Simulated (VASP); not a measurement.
## SiC: pressure against volume, fitted and tested on a withheld row

System: SiC, 8 Si and 8 C in the cell, space group P6_3mc. From the study “SiC with PBE: from relaxation to properties”.

Method: PBE; plane waves and PAW (Si, C) (VASP 6.6.1). Settings shared by all rows: PAW datasets (Si, C), PAW release PBE 64, 8×8×2 k-mesh, ENCUT 520 eV, ISMEAR 0, SIGMA 0.05 eV. Semilocal functionals usually underestimate gaps. No search among competing phases was made, and a listed structure need not be the one stable at ambient conditions. All values are for a static lattice at zero temperature.

Each row is one run; the cell is scaled evenly and the fractional positions agree within 0.0002.

Computed values, one withheld:

```tsv
volume (Å³/atom)	pressure (GPa)
9.8668	14.85
10.077	9.41
10.287	4.48
10.497	0.01
10.707	-4.04
10.916	?
11.126	-11.04
```

Q: Choose a law, fit it, and give the withheld pressure (volume = 10.916 Å³/atom).

**Law.** The bulk modulus is B = −dP/d ln V, and it changes with volume, so the pressure is fitted as a parabola in u = ln(V/10.497). In symbols, P = c0 + c1 u + c2 u², with pressure in GPa.

**Fit.** Least squares on 6 rows gives c0 = 0.006572, c1 = -213.792 and c2 = 414.937.

```tsv
volume (Å³/atom)	u	computed	fit	computed − fit
9.8668	-0.061914	14.85	14.834	0.016
10.077	-0.040834	9.41	9.428	-0.018
10.287	-0.020209	4.48	4.496	-0.016
10.497	0	0.01	0.007	0.003
10.707	0.019808	-4.04	-4.065	0.025
11.126	0.058195	-11.04	-11.030	-0.010
```

At V = 10.497, where u = 0, the slope gives B = −dP/d ln V = 214 GPa. The fit crosses zero pressure at u = 3.1e-5, V = 10.5 Å³/atom.

Shape and fractional positions are held, so this modulus can lie above that of a cell free to relax.

**Prediction.** At volume = 10.916 Å³/atom, u = 0.03914, so the law predicts -7.726 GPa. The computed value is -7.71 GPa, 0.016 above the prediction (0.2 % of it). The row lies between fitted rows, so this is an interpolation. The miss is about equal to the rms residual of the fit, 0.016.

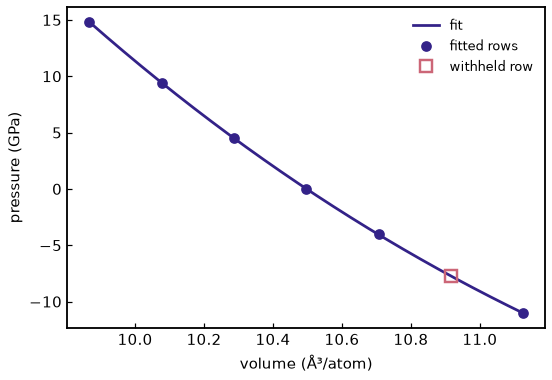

The rows, the fitted law and the withheld row.

Wall times in the study that this comes from, which may hold more runs than are used here (VASP, SCF, PBE, SiC, 16 atoms, k-mesh 8×8×2, cutoff 520 eV): 7 runs, 25 to 27 s each, on 8 MPI ranks of AMD EPYC 9R14 (Zen 4), shared host.

[Lines on the potential files, build, host, timing and source positions are cut from VASP's logs without a mark.]

[Logs are printed without paths, hosts, clocks, repeated set-up lines and the standing remarks that a program may print on its own settings, such as how far it seeks lower states.]

[Hosts, paths, dates, database ids (printed as entryN), source tags and the programs' standing remarks are cut or masked in the printed files.]

[A measured line is paired with the nearest computed mode of its activity, which favours agreement.]

[In band tables of VASP the shares of atoms and orbitals are scaled to a sum of 1 inside the atoms' spheres.]
